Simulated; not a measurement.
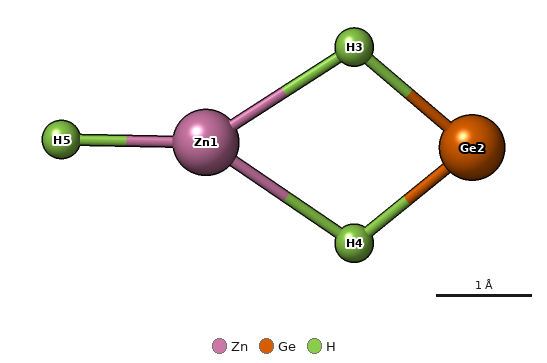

Fig. 1: The structure as given in the input (ball-and-stick view, seen at a tilt; atoms are numbered from 1 in the order of the input). Sticks mark near contacts. Bond lengths as drawn: Ge–H 1.68 Å and H–Zn 1.52 to 1.93 Å.

Single-point calculation, with input and output: GeZnH₃ (charge +1)

System: GeZnH₃, charge +1.
Method: RKS PBE-D4/def2-TZVPP.

The geometry comes from this level: PBE0-D4/def2-TZVP.

Input
```yaml
crystal:
  periodic: [false, false, false]
  atoms:
    - {symbol: Zn, position_ang: [-0.191456, 0.723901, -0.467009]}
    - {symbol: Ge, position_ang: [0.417895, -1.576084, 1.019296]}
    - {symbol: H, position_ang: [-0.602113, -1.145250, -0.240097]}
    - {symbol: H, position_ang: [0.895682, 0.030773, 0.963240]}
    - {symbol: H, position_ang: [-0.521417, 1.970323, -1.277251]}
basis:
  gaussian: {orbitals: def2-TZVPP}
total_charge: 1
hamiltonian: {xc: pbe, dispersion: d4}
```

Hardware: 2 threads of Arm Neoverse V1, 23 GiB of memory available, shared host.

Run as:
```bash
dft run in.yaml --threads 2 --pin off --events-out ev --progress --plain --max-ram 4352MiB
```

What the program printed
```
Functional definition: PBE
  name "PBE"
  cite "Perdew, Burke & Ernzerhof, Phys. Rev. Lett. 77, 3865 (1996) doi:10.1103/PhysRevLett.77.3865"
  parent pbe
  parameter kappa = 0.804
  parameter beta = 0.06672455060314922
  exchange = pbe_x(kappa = kappa, mu = beta*pi^2/3)
  correlation = pbe_c(beta = beta)
1034 factors; their error is unknown
mean field evaluation 1: about -104958.7760 eV, gradient 5.1e1 eV
mean field evaluation 2: about -104953.2656 eV, gradient 1.1e2 eV
mean field evaluation 4: about -104962.0991 eV, gradient 2.6e0 eV
mean field evaluation 8: about -104962.1198 eV, gradient 5.1e-2 eV
mean field evaluation 16: about -104962.1000 eV, gradient 2.3e-5 eV
mean field -104962.10002979 eV, -3857.2860302282 hartree, gradient 2.3e-5 eV, S^2 0.000000; 0 other end points of the search recorded, 0 dependent functions left out
reference -104962.10006923 eV, -3857.2860316774 hartree; 32, 32 occupied and 122, 122 virtual orbitals, 1034 factors
Total energy: -104962.16935745 eV, -3857.2885779725 hartree
```

Summary

- outcome: converged
- total energy: −104962.1694 eV
- mean-field energy: −104962.1001 eV
- dispersion energy: −0.0693 eV
- SCF solution under orbital rotations: stable
- wall time: 1.9 s (CPU time 3.6 s)
- peak memory: 0.18 GiB
